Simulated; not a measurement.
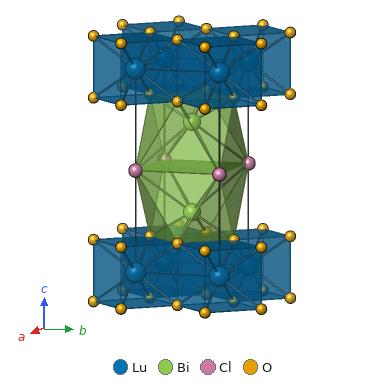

System: LuBi₂ClO₄, space group P4/mmm (No. 123). The picture shows the cell.

Input file:
```
crystal:
  lattice:
    - [3.8173748263, 0.0, 0.0]
    - [0.0, 3.8173748263, 0.0]
    - [0.0, 0.0, 8.8435387462]
  atoms:
    - { symbol: Lu, position: [0.0, 0.0, 0.0] }
    - { symbol: Bi, position: [0.5, 0.5, 0.7213972496] }
    - { symbol: Bi, position: [0.5, 0.5, 0.2786027504] }
    - { symbol: Cl, position: [0.0, 0.0, 0.5] }
    - { symbol: O, position: [0.5, 0.0, 0.8484371399] }
    - { symbol: O, position: [0.0, 0.5, 0.8484371399] }
    - { symbol: O, position: [0.5, 0.0, 0.1515628601] }
    - { symbol: O, position: [0.0, 0.5, 0.1515628601] }
kpoints:
  mp_grid: { grid: [6, 6, 4] }
hamiltonian:
  xc: r2scan
scf:
  occupations: { method: fixed }
dielectric: {}
```

Launched with:
```bash
dft run input.yaml --threads 4 --pin off --max-ram 7372MiB --backend cpu --events-out ev --progress --plain --runs-dir out
```

How it was computed, with an electronic-structure code: Born effective charges by linear response at the zone centre, in units of the proton charge, Cartesian axes of the given cell; DFT, r2SCAN, plane waves, PAW. Level: r2SCAN, no spin polarisation.

periodic directions 3; potentials PAW; wave cutoff 500 eV; k mesh 6×6×4.

What does the calculation give for the mean Born effective charge of each atom? The cases: Lu; Bi 1; Bi 2; Cl; O 1; O 2; O 3; O 4.

Bi 1 and Bi 2 share the largest size, 4.20 e, and the charges add up to 0.00 e. Bi 1 and Bi 2 are equally anisotropic; for Bi 1: its diagonal components run from 2.74 to 4.93 e.

```json
{"atom": "Lu", "mean Born effective charge (e)": "4.09", "Born charge xx (e)": "3.678", "Born charge zz (e)": "4.923"}
{"atom": "Bi 1", "mean Born effective charge (e)": "4.20", "Born charge xx (e)": "4.931", "Born charge zz (e)": "2.744"}
{"atom": "Bi 2", "mean Born effective charge (e)": "4.20", "Born charge xx (e)": "4.931", "Born charge zz (e)": "2.744"}
{"atom": "Cl", "mean Born effective charge (e)": "-1.88", "Born charge xx (e)": "-1.899", "Born charge zz (e)": "-1.842"}
{"atom": "O 1", "mean Born effective charge (e)": "-2.65", "Born charge xx (e)": "-2.133", "Born charge zz (e)": "-2.142"}
{"atom": "O 2", "mean Born effective charge (e)": "-2.65", "Born charge xx (e)": "-3.688", "Born charge zz (e)": "-2.142"}
{"atom": "O 3", "mean Born effective charge (e)": "-2.65", "Born charge xx (e)": "-2.133", "Born charge zz (e)": "-2.142"}
{"atom": "O 4", "mean Born effective charge (e)": "-2.65", "Born charge xx (e)": "-3.688", "Born charge zz (e)": "-2.142"}
```

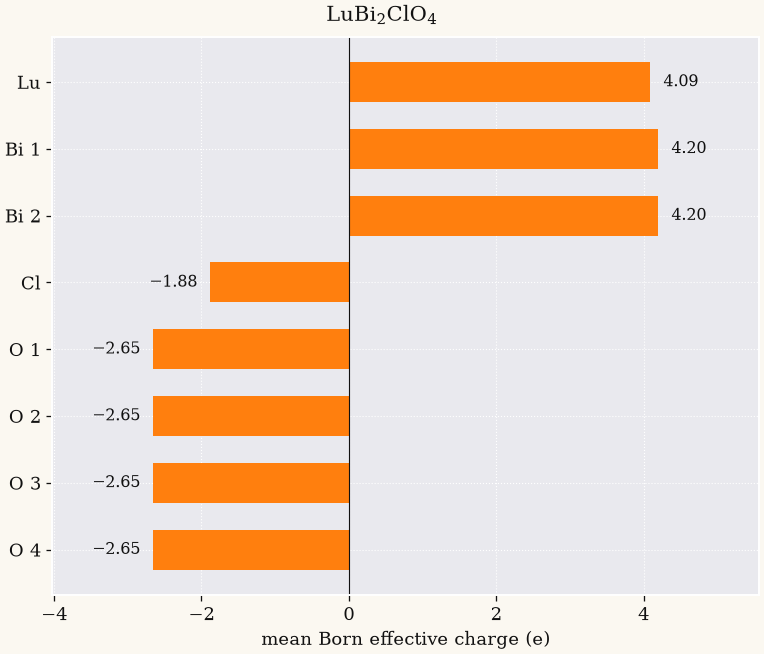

Run time: the run behind this (8 atoms in its input) took 69 s of wall time on 4 threads of Intel Xeon 6975P-C (Granite Rapids), with a peak memory of 3 GiB. The host was shared with other jobs. The program was a development build.
